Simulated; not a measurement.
# AlBH₂ (triplet): PBE, BLYP, r2SCAN, B97M-V, PBE0, B3LYP over vertical spin and charge gaps, def2-QZVPP

How well do these functionals follow the top wave-function level for AlBH₂ (triplet) over vertical spin and charge gaps?

Program: an electronic-structure code, Gaussian basis. Level of theory: def2-QZVPP, all electrons in the functionals. These are calculated values, not measurements.

Plan: PBE, BLYP, r2SCAN, B97M-V, PBE0, B3LYP, at charge 0, triplet; charge 0, singlet; charge 0, quintet; charge 1, doublet; charge 1, quartet.

2 further runs of the same task are left out: 2 set aside as unsound or not needed.

## (1) The geometry

The geometry is a PBE0/def2-TZVP stationary point (not a proven minimum).

4 atoms, charge 0, spin multiplicity 3.

Atoms are counted from 1 here; the program's logs count them from 0.

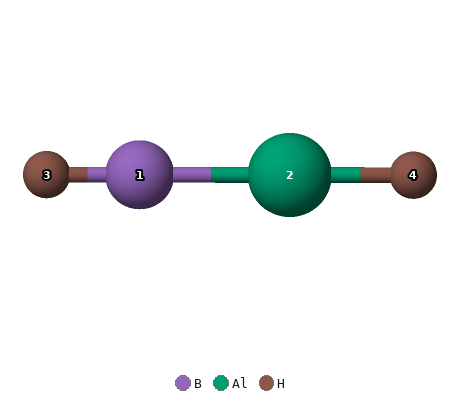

The geometry (boron purple, aluminium teal, hydrogen brown); atoms are numbered from 1 in the order of the file.

No dispersion term is added; B97M-V holds VV10 nonlocal correlation. B3LYP takes the VWN-RPA correlation.

The geometry shown and the zero of energy belong to the point charge 0, triplet. The yardstick, UCCSD(T), and other wave-function levels (R restricted, U unrestricted, valence and pair active spaces) come from earlier runs.

## (2) PBE, charge 0, triplet

in.yaml

```yaml
crystal:
  periodic: [false, false, false]
  atoms:
    - {symbol: B, position_ang: [0.000000, 0.000000, 1.051329]}
    - {symbol: Al, position_ang: [0.000000, 0.000000, -0.857484]}
    - {symbol: H, position_ang: [0.000000, 0.000000, 2.234417]}
    - {symbol: H, position_ang: [0.000000, 0.000000, -2.428262]}
basis:
  gaussian: {orbitals: "def2-QZVPP.json"}
magnetization: {spin_polarized: true, initial_magnetization: 2}
hamiltonian: {xc: {name: PBE}}
output: {orbitals: {seedname: orbitals}}
```

Launch:

```sh
$ dft run in.yaml --threads 1 --pin off --events-out ev --progress --plain --max-ram 2393MiB
```

What it wrote, cut to the lines that bear on the results:

```text
Functional definition: PBE
  name "PBE"
  cite "Perdew, Burke & Ernzerhof, Phys. Rev. Lett. 77, 3865 (1996) doi:10.1103/PhysRevLett.77.3865"
  parent pbe
[...]
671 factors; their error is unknown
[...]
mean field -7297.70446933 eV, -268.1856926863 hartree, gradient 1.7e-5 eV, S^2 2.006767; 0 other end points of the search recorded, 0 dependent functions left out
reference -7297.70452414 eV, -268.1856947002 hartree; 11, 9 occupied and 176, 178 virtual orbitals, 671 factors
Total energy: -7297.70452414 eV, -268.1856947002 hartree
```

It took 6.5 s on 1 thread of Arm Neoverse N1, shared host.

From the report: ⟨S²⟩ of the determinant 2.007 (pure triplet: 2.00).

## (3) PBE, charge 0, singlet

Edit in.yaml of step 2 so:

```diff
@@ -9,3 +9,3 @@
   gaussian: {orbitals: "def2-QZVPP.json"}
-magnetization: {spin_polarized: true, initial_magnetization: 2}
+magnetization: {spin_polarized: true, initial_magnetization: 0}
 hamiltonian: {xc: {name: PBE}}
```

Launched as before.

What it wrote, cut to the lines that bear on the results:

```text
Functional definition: PBE
  name "PBE"
  cite "Perdew, Burke & Ernzerhof, Phys. Rev. Lett. 77, 3865 (1996) doi:10.1103/PhysRevLett.77.3865"
  parent pbe
[...]
671 factors; their error is unknown
[...]
mean field -7297.49336385 eV, -268.1779347030 hartree, gradient 1.7e-5 eV, S^2 1.007231; 8 other end points of the search recorded, 0 dependent functions left out
reference -7297.49341459 eV, -268.1779365675 hartree; 10, 10 occupied and 177, 177 virtual orbitals, 671 factors
Total energy: -7297.49341459 eV, -268.1779365675 hartree
```

It took 32 s on 1 thread of Arm Neoverse N1, shared host; peak memory 0.35 GiB.

From the report: ⟨S²⟩ of the determinant 1.007 (pure singlet: 0.00). The determinant is far from a pure spin state, so its energy mixes those of several spin states (harmless only where they are near-degenerate, as at dissociation).

From charge 0, triplet: +4.9 kcal/mol.

## (4) PBE, charge 0, quintet

Edit in.yaml of step 3 so:

```diff
@@ -9,3 +9,3 @@
   gaussian: {orbitals: "def2-QZVPP.json"}
-magnetization: {spin_polarized: true, initial_magnetization: 0}
+magnetization: {spin_polarized: true, initial_magnetization: 4}
 hamiltonian: {xc: {name: PBE}}
```

Same command.

What it wrote, cut to the lines that bear on the results:

```text
Functional definition: PBE
  name "PBE"
  cite "Perdew, Burke & Ernzerhof, Phys. Rev. Lett. 77, 3865 (1996) doi:10.1103/PhysRevLett.77.3865"
  parent pbe
[...]
671 factors; their error is unknown
[...]
mean field -7292.56780425 eV, -267.9969237264 hartree, gradient 1.3e-5 eV, S^2 6.002856; 5 other end points of the search recorded, 0 dependent functions left out
reference -7292.56785729 eV, -267.9969256755 hartree; 12, 8 occupied and 175, 179 virtual orbitals, 671 factors
Total energy: -7292.56785729 eV, -267.9969256755 hartree
```

Run time: 26 s. Hardware: 1 thread of Arm Neoverse N1, shared host; peak memory 0.33 GiB.

From the report: ⟨S²⟩ of the determinant 6.003 (pure quintet: 6.00).

From charge 0, triplet: +118.5 kcal/mol.

## (5) PBE, charge 1, doublet

Edit in.yaml of step 4 so:

```diff
@@ -9,3 +9,4 @@
   gaussian: {orbitals: "def2-QZVPP.json"}
-magnetization: {spin_polarized: true, initial_magnetization: 4}
+total_charge: 1
+magnetization: {spin_polarized: true, initial_magnetization: 1}
 hamiltonian: {xc: {name: PBE}}
```

Same command.

What it wrote, cut to the lines that bear on the results:

```text
Functional definition: PBE
  name "PBE"
  cite "Perdew, Burke & Ernzerhof, Phys. Rev. Lett. 77, 3865 (1996) doi:10.1103/PhysRevLett.77.3865"
  parent pbe
[...]
671 factors; their error is unknown
[...]
mean field -7289.87395141 eV, -267.8979264602 hartree, gradient 3.2e-5 eV, S^2 0.753892; 1 other end points of the search recorded, 0 dependent functions left out
reference -7289.87399885 eV, -267.8979282036 hartree; 10, 9 occupied and 177, 178 virtual orbitals, 671 factors
Total energy: -7289.87399885 eV, -267.8979282036 hartree
```

Wall time 8.5 s (1 thread of Arm Neoverse N1, shared host); peak memory 0.27 GiB.

From the report: ⟨S²⟩ of the determinant 0.754 (pure doublet: 0.75).

From charge 0, triplet: +180.6 kcal/mol.

## (6) PBE, charge 1, quartet

Edit in.yaml of step 5 so:

```diff
@@ -10,3 +10,3 @@
 total_charge: 1
-magnetization: {spin_polarized: true, initial_magnetization: 1}
+magnetization: {spin_polarized: true, initial_magnetization: 3}
 hamiltonian: {xc: {name: PBE}}
```

Launched as before.

What it wrote, cut to the lines that bear on the results:

```text
Functional definition: PBE
  name "PBE"
  cite "Perdew, Burke & Ernzerhof, Phys. Rev. Lett. 77, 3865 (1996) doi:10.1103/PhysRevLett.77.3865"
  parent pbe
[...]
671 factors; their error is unknown
[...]
mean field -7286.91191999 eV, -267.7890738134 hartree, gradient 7.7e-6 eV, S^2 3.754296; 0 other end points of the search recorded, 0 dependent functions left out
reference -7286.91196881 eV, -267.7890756076 hartree; 11, 8 occupied and 176, 179 virtual orbitals, 671 factors
Total energy: -7286.91196881 eV, -267.7890756076 hartree
```

It took 6.5 s on 1 thread of Arm Neoverse N1, shared host.

From the report: ⟨S²⟩ of the determinant 3.754 (pure quartet: 3.75).

From charge 0, triplet: +248.9 kcal/mol.

## (7) BLYP, charge 0, triplet

Edit in.yaml of step 6 so:

```diff
@@ -9,5 +9,3 @@
   gaussian: {orbitals: "def2-QZVPP.json"}
-total_charge: 1
-magnetization: {spin_polarized: true, initial_magnetization: 3}
-hamiltonian: {xc: {name: PBE}}
-output: {orbitals: {seedname: orbitals}}
+magnetization: {spin_polarized: true, initial_magnetization: 2}
+hamiltonian: {xc: {name: BLYP}}
```

Launched as before.

What it wrote, cut to the lines that bear on the results:

```text
Functional definition: BLYP
  name "BLYP"
  cite "Becke, Phys. Rev. A 38, 3098 (1988) doi:10.1103/PhysRevA.38.3098"
  cite "Lee, Yang & Parr, Phys. Rev. B 37, 785 (1988) doi:10.1103/PhysRevB.37.785"
[...]
671 factors; their error is unknown
[...]
mean field -7302.39830549 eV, -268.3581879835 hartree, gradient 2.0e-5 eV, S^2 2.004404; 0 other end points of the search recorded, 0 dependent functions left out
reference -7302.39861976 eV, -268.3581995327 hartree; 11, 9 occupied and 176, 178 virtual orbitals, 671 factors
Total energy: -7302.39861976 eV, -268.3581995327 hartree
```

Run time: 7.5 s. Hardware: 1 thread of Arm Neoverse N1, shared host.

From the report: ⟨S²⟩ of the determinant 2.004 (pure triplet: 2.00).

## (8) BLYP, charge 0, singlet

Edit in.yaml of step 7 so:

```diff
@@ -9,3 +9,3 @@
   gaussian: {orbitals: "def2-QZVPP.json"}
-magnetization: {spin_polarized: true, initial_magnetization: 2}
+magnetization: {spin_polarized: true, initial_magnetization: 0}
 hamiltonian: {xc: {name: BLYP}}
```

The command is unchanged.

What it wrote, cut to the lines that bear on the results:

```text
Functional definition: BLYP
  name "BLYP"
  cite "Becke, Phys. Rev. A 38, 3098 (1988) doi:10.1103/PhysRevA.38.3098"
  cite "Lee, Yang & Parr, Phys. Rev. B 37, 785 (1988) doi:10.1103/PhysRevB.37.785"
[...]
671 factors; their error is unknown
[...]
mean field -7302.26108758 eV, -268.3531453181 hartree, gradient 2.1e-5 eV, S^2 1.005091; 8 other end points of the search recorded, 0 dependent functions left out
reference -7302.26139831 eV, -268.3531567374 hartree; 10, 10 occupied and 177, 177 virtual orbitals, 671 factors
Total energy: -7302.26139831 eV, -268.3531567374 hartree
```

Run time: 35 s. Hardware: 1 thread of Arm Neoverse N1, shared host; peak memory 0.35 GiB.

From the report: ⟨S²⟩ of the determinant 1.005 (pure singlet: 0.00). The determinant is far from a pure spin state, so its energy mixes those of several spin states (harmless only where they are near-degenerate, as at dissociation).

From charge 0, triplet: +3.2 kcal/mol.

## (9) BLYP, charge 0, quintet

Edit in.yaml of step 8 so:

```diff
@@ -9,3 +9,3 @@
   gaussian: {orbitals: "def2-QZVPP.json"}
-magnetization: {spin_polarized: true, initial_magnetization: 0}
+magnetization: {spin_polarized: true, initial_magnetization: 4}
 hamiltonian: {xc: {name: BLYP}}
```

Launched as before.

What it wrote, cut to the lines that bear on the results:

```text
Functional definition: BLYP
  name "BLYP"
  cite "Becke, Phys. Rev. A 38, 3098 (1988) doi:10.1103/PhysRevA.38.3098"
  cite "Lee, Yang & Parr, Phys. Rev. B 37, 785 (1988) doi:10.1103/PhysRevB.37.785"
[...]
671 factors; their error is unknown
[...]
mean field -7297.12654651 eV, -268.1644544142 hartree, gradient 1.3e-5 eV, S^2 6.002684; 5 other end points of the search recorded, 0 dependent functions left out
reference -7297.12685582 eV, -268.1644657810 hartree; 12, 8 occupied and 175, 179 virtual orbitals, 671 factors
Total energy: -7297.12685582 eV, -268.1644657810 hartree
```

It took 21 s on 1 thread of Arm Neoverse N1, shared host; peak memory 0.3 GiB.

From the report: ⟨S²⟩ of the determinant 6.003 (pure quintet: 6.00).

From charge 0, triplet: +121.6 kcal/mol.

## (10) BLYP, charge 1, doublet

Edit in.yaml of step 9 so:

```diff
@@ -9,3 +9,4 @@
   gaussian: {orbitals: "def2-QZVPP.json"}
-magnetization: {spin_polarized: true, initial_magnetization: 4}
+total_charge: 1
+magnetization: {spin_polarized: true, initial_magnetization: 1}
 hamiltonian: {xc: {name: BLYP}}
```

The command is unchanged.

What it wrote, cut to the lines that bear on the results:

```text
Functional definition: BLYP
  name "BLYP"
  cite "Becke, Phys. Rev. A 38, 3098 (1988) doi:10.1103/PhysRevA.38.3098"
  cite "Lee, Yang & Parr, Phys. Rev. B 37, 785 (1988) doi:10.1103/PhysRevB.37.785"
[...]
671 factors; their error is unknown
[...]
mean field -7294.85126645 eV, -268.0808394143 hartree, gradient 3.3e-5 eV, S^2 0.752882; 1 other end points of the search recorded, 0 dependent functions left out
reference -7294.85157477 eV, -268.0808507449 hartree; 10, 9 occupied and 177, 178 virtual orbitals, 671 factors
Total energy: -7294.85157477 eV, -268.0808507449 hartree
```

Wall time 9.5 s (1 thread of Arm Neoverse N1, shared host); peak memory 0.27 GiB.

From the report: ⟨S²⟩ of the determinant 0.753 (pure doublet: 0.75).

From charge 0, triplet: +174.0 kcal/mol.

## (11) BLYP, charge 1, quartet

Edit in.yaml of step 10 so:

```diff
@@ -10,3 +10,3 @@
 total_charge: 1
-magnetization: {spin_polarized: true, initial_magnetization: 1}
+magnetization: {spin_polarized: true, initial_magnetization: 3}
 hamiltonian: {xc: {name: BLYP}}
```

The command is unchanged.

What it wrote, cut to the lines that bear on the results:

```text
Functional definition: BLYP
  name "BLYP"
  cite "Becke, Phys. Rev. A 38, 3098 (1988) doi:10.1103/PhysRevA.38.3098"
  cite "Lee, Yang & Parr, Phys. Rev. B 37, 785 (1988) doi:10.1103/PhysRevB.37.785"
[...]
671 factors; their error is unknown
[...]
mean field -7291.63618984 eV, -267.9626875280 hartree, gradient 2.6e-5 eV, S^2 3.754847; 0 other end points of the search recorded, 0 dependent functions left out
reference -7291.63649091 eV, -267.9626985921 hartree; 11, 8 occupied and 176, 179 virtual orbitals, 671 factors
Total energy: -7291.63649091 eV, -267.9626985921 hartree
```

Wall time 7.5 s (1 thread of Arm Neoverse N1, shared host).

From the report: ⟨S²⟩ of the determinant 3.755 (pure quartet: 3.75).

From charge 0, triplet: +248.2 kcal/mol.

## (12) r2SCAN, charge 0, triplet

Edit in.yaml of step 11 so:

```diff
@@ -9,4 +9,3 @@
   gaussian: {orbitals: "def2-QZVPP.json"}
-total_charge: 1
-magnetization: {spin_polarized: true, initial_magnetization: 3}
-hamiltonian: {xc: {name: BLYP}}
+magnetization: {spin_polarized: true, initial_magnetization: 2}
+hamiltonian: {xc: {name: r2SCAN}}
```

The command is unchanged.

What it wrote, cut to the lines that bear on the results:

```text
Functional definition: r2SCAN
  name "r2SCAN"
  cite "Furness, Kaplan, Ning, Perdew & Sun, J. Phys. Chem. Lett. 11, 8208 (2020) doi:10.1021/acs.jpclett.0c02405"
  cite "Furness, Kaplan, Ning, Perdew & Sun, J. Phys. Chem. Lett. 11, 9248 (2020) doi:10.1021/acs.jpclett.0c03077"
  parent r2scan
[...]
671 factors; their error is unknown
[...]
mean field -7301.44306006 eV, -268.3230833613 hartree, gradient 4.5e-5 eV, S^2 2.013923; 0 other end points of the search recorded, 0 dependent functions left out
reference -7301.44308505 eV, -268.3230842799 hartree; 11, 9 occupied and 176, 178 virtual orbitals, 671 factors
Total energy: -7301.44308505 eV, -268.3230842799 hartree
```

Run time: 14 s. Hardware: 1 thread of Arm Neoverse N1, shared host.

From the report: ⟨S²⟩ of the determinant 2.014 (pure triplet: 2.00).

## (13) r2SCAN, charge 0, singlet

Edit in.yaml of step 12 so:

```diff
@@ -9,3 +9,3 @@
   gaussian: {orbitals: "def2-QZVPP.json"}
-magnetization: {spin_polarized: true, initial_magnetization: 2}
+magnetization: {spin_polarized: true, initial_magnetization: 0}
 hamiltonian: {xc: {name: r2SCAN}}
```

The command is unchanged.

What it wrote, cut to the lines that bear on the results:

```text
Functional definition: r2SCAN
  name "r2SCAN"
  cite "Furness, Kaplan, Ning, Perdew & Sun, J. Phys. Chem. Lett. 11, 8208 (2020) doi:10.1021/acs.jpclett.0c02405"
  cite "Furness, Kaplan, Ning, Perdew & Sun, J. Phys. Chem. Lett. 11, 9248 (2020) doi:10.1021/acs.jpclett.0c03077"
  parent r2scan
[...]
671 factors; their error is unknown
[...]
mean field -7301.33138795 eV, -268.3189794870 hartree, gradient 4.9e-5 eV, S^2 1.015484; 6 other end points of the search recorded, 0 dependent functions left out
reference -7301.33141312 eV, -268.3189804119 hartree; 10, 10 occupied and 177, 177 virtual orbitals, 671 factors
Total energy: -7301.33141312 eV, -268.3189804119 hartree
```

It took 55 s on 1 thread of Arm Neoverse N1, shared host; peak memory 0.38 GiB.

From the report: ⟨S²⟩ of the determinant 1.015 (pure singlet: 0.00). The determinant is far from a pure spin state, so its energy mixes those of several spin states (harmless only where they are near-degenerate, as at dissociation).

From charge 0, triplet: +2.6 kcal/mol.

## (14) r2SCAN, charge 0, quintet

Edit in.yaml of step 13 so:

```diff
@@ -9,3 +9,3 @@
   gaussian: {orbitals: "def2-QZVPP.json"}
-magnetization: {spin_polarized: true, initial_magnetization: 0}
+magnetization: {spin_polarized: true, initial_magnetization: 4}
 hamiltonian: {xc: {name: r2SCAN}}
```

Launched as before.

What it wrote, cut to the lines that bear on the results:

```text
Functional definition: r2SCAN
  name "r2SCAN"
  cite "Furness, Kaplan, Ning, Perdew & Sun, J. Phys. Chem. Lett. 11, 8208 (2020) doi:10.1021/acs.jpclett.0c02405"
  cite "Furness, Kaplan, Ning, Perdew & Sun, J. Phys. Chem. Lett. 11, 9248 (2020) doi:10.1021/acs.jpclett.0c03077"
  parent r2scan
[...]
671 factors; their error is unknown
[...]
mean field -7296.31878562 eV, -268.1347697490 hartree, gradient 2.3e-5 eV, S^2 6.006535; 4 other end points of the search recorded, 0 dependent functions left out
reference -7296.31880890 eV, -268.1347706045 hartree; 12, 8 occupied and 175, 179 virtual orbitals, 671 factors
Total energy: -7296.31880890 eV, -268.1347706045 hartree
```

It took 43 s on 1 thread of Arm Neoverse N1, shared host; peak memory 0.38 GiB.

From the report: ⟨S²⟩ of the determinant 6.007 (pure quintet: 6.00).

From charge 0, triplet: +118.2 kcal/mol.

## (15) r2SCAN, charge 1, doublet

Edit in.yaml of step 14 so:

```diff
@@ -9,3 +9,4 @@
   gaussian: {orbitals: "def2-QZVPP.json"}
-magnetization: {spin_polarized: true, initial_magnetization: 4}
+total_charge: 1
+magnetization: {spin_polarized: true, initial_magnetization: 1}
 hamiltonian: {xc: {name: r2SCAN}}
```

The command is unchanged.

What it wrote, cut to the lines that bear on the results:

```text
Functional definition: r2SCAN
  name "r2SCAN"
  cite "Furness, Kaplan, Ning, Perdew & Sun, J. Phys. Chem. Lett. 11, 8208 (2020) doi:10.1021/acs.jpclett.0c02405"
  cite "Furness, Kaplan, Ning, Perdew & Sun, J. Phys. Chem. Lett. 11, 9248 (2020) doi:10.1021/acs.jpclett.0c03077"
  parent r2scan
[...]
671 factors; their error is unknown
[...]
mean field -7293.60052565 eV, -268.0348755377 hartree, gradient 4.7e-5 eV, S^2 0.758035; 1 other end points of the search recorded, 0 dependent functions left out
reference -7293.60054256 eV, -268.0348761591 hartree; 10, 9 occupied and 177, 178 virtual orbitals, 671 factors
Total energy: -7293.60054256 eV, -268.0348761591 hartree
```

Wall time 18 s (1 thread of Arm Neoverse N1, shared host); peak memory 0.31 GiB.

From the report: ⟨S²⟩ of the determinant 0.758 (pure doublet: 0.75).

From charge 0, triplet: +180.9 kcal/mol.

## (16) r2SCAN, charge 1, quartet

Edit in.yaml of step 15 so:

```diff
@@ -10,3 +10,3 @@
 total_charge: 1
-magnetization: {spin_polarized: true, initial_magnetization: 1}
+magnetization: {spin_polarized: true, initial_magnetization: 3}
 hamiltonian: {xc: {name: r2SCAN}}
```

The command is unchanged.

What it wrote, cut to the lines that bear on the results:

```text
Functional definition: r2SCAN
  name "r2SCAN"
  cite "Furness, Kaplan, Ning, Perdew & Sun, J. Phys. Chem. Lett. 11, 8208 (2020) doi:10.1021/acs.jpclett.0c02405"
  cite "Furness, Kaplan, Ning, Perdew & Sun, J. Phys. Chem. Lett. 11, 9248 (2020) doi:10.1021/acs.jpclett.0c03077"
  parent r2scan
[...]
671 factors; their error is unknown
[...]
mean field -7290.63408047 eV, -267.9258606879 hartree, gradient 6.1e-5 eV, S^2 3.757789; 0 other end points of the search recorded, 0 dependent functions left out
reference -7290.63409709 eV, -267.9258612989 hartree; 11, 8 occupied and 176, 179 virtual orbitals, 671 factors
Total energy: -7290.63409709 eV, -267.9258612989 hartree
```

It took 13 s on 1 thread of Arm Neoverse N1, shared host.

From the report: ⟨S²⟩ of the determinant 3.758 (pure quartet: 3.75).

From charge 0, triplet: +249.3 kcal/mol.

## (17) B97M-V, charge 0, triplet

Edit in.yaml of step 16 so:

```diff
@@ -9,4 +9,3 @@
   gaussian: {orbitals: "def2-QZVPP.json"}
-total_charge: 1
-magnetization: {spin_polarized: true, initial_magnetization: 3}
-hamiltonian: {xc: {name: r2SCAN}}
+magnetization: {spin_polarized: true, initial_magnetization: 2}
+hamiltonian: {xc: {name: B97M-V}}
```

Launched as before.

What it wrote, cut to the lines that bear on the results:

```text
Functional definition: B97M-V
  name "B97M-V"
  cite "Mardirossian & Head-Gordon, J. Chem. Phys. 142, 074111 (2015) doi:10.1063/1.4907719"
  cite "Becke, J. Chem. Phys. 107, 8554 (1997) doi:10.1063/1.475007"
  cite "Vydrov & Van Voorhis, J. Chem. Phys. 133, 244103 (2010) doi:10.1063/1.3521275"
  # Of w^i u^j: cxij and so on, Table III.
[...]
  gx(w, u) = cx00 + cx01*u + cx02*u^2 + (cx10 + cx11*u)*w
[...]
  gos(w, u) = cos00 + cos01*u + cos03*u^3 + cos10*w + cos32*w^3*u^2
[...]
      + integral(e_c_pw_mod_opposite_spin*gos(b97_w_opposite, b97_u_opposite)) + vv10(b, c)
671 factors; their error is unknown
[...]
mean field -7301.47623637 eV, -268.3243025682 hartree, gradient 7.0e-5 eV, S^2 2.009382; 0 other end points of the search recorded, 0 dependent functions left out
reference -7301.47631428 eV, -268.3243054314 hartree; 11, 9 occupied and 176, 178 virtual orbitals, 671 factors
Total energy: -7301.47631428 eV, -268.3243054314 hartree
```

Run time: 22 s. Hardware: 1 thread of Arm Neoverse N1, shared host; peak memory 0.28 GiB.

From the report: ⟨S²⟩ of the determinant 2.009 (pure triplet: 2.00).

## (18) B97M-V, charge 0, singlet

Edit in.yaml of step 17 so:

```diff
@@ -9,3 +9,3 @@
   gaussian: {orbitals: "def2-QZVPP.json"}
-magnetization: {spin_polarized: true, initial_magnetization: 2}
+magnetization: {spin_polarized: true, initial_magnetization: 0}
 hamiltonian: {xc: {name: B97M-V}}
```

The command is unchanged.

What it wrote, cut to the lines that bear on the results:

```text
Functional definition: B97M-V
  name "B97M-V"
  cite "Mardirossian & Head-Gordon, J. Chem. Phys. 142, 074111 (2015) doi:10.1063/1.4907719"
  cite "Becke, J. Chem. Phys. 107, 8554 (1997) doi:10.1063/1.475007"
  cite "Vydrov & Van Voorhis, J. Chem. Phys. 133, 244103 (2010) doi:10.1063/1.3521275"
  # Of w^i u^j: cxij and so on, Table III.
[...]
  gx(w, u) = cx00 + cx01*u + cx02*u^2 + (cx10 + cx11*u)*w
[...]
  gos(w, u) = cos00 + cos01*u + cos03*u^3 + cos10*w + cos32*w^3*u^2
[...]
      + integral(e_c_pw_mod_opposite_spin*gos(b97_w_opposite, b97_u_opposite)) + vv10(b, c)
671 factors; their error is unknown
[...]
mean field -7301.19748952 eV, -268.3140588103 hartree, gradient 2.7e-5 eV, S^2 1.004946; 8 other end points of the search recorded, 0 dependent functions left out
reference -7301.19756241 eV, -268.3140614893 hartree; 10, 10 occupied and 177, 177 virtual orbitals, 671 factors
Total energy: -7301.19756241 eV, -268.3140614893 hartree
```

Wall time 1.9 min (1 thread of Arm Neoverse N1, shared host); peak memory 0.47 GiB.

From the report: ⟨S²⟩ of the determinant 1.005 (pure singlet: 0.00). The determinant is far from a pure spin state, so its energy mixes those of several spin states (harmless only where they are near-degenerate, as at dissociation).

From charge 0, triplet: +6.4 kcal/mol.

[end of part 1 of 2]
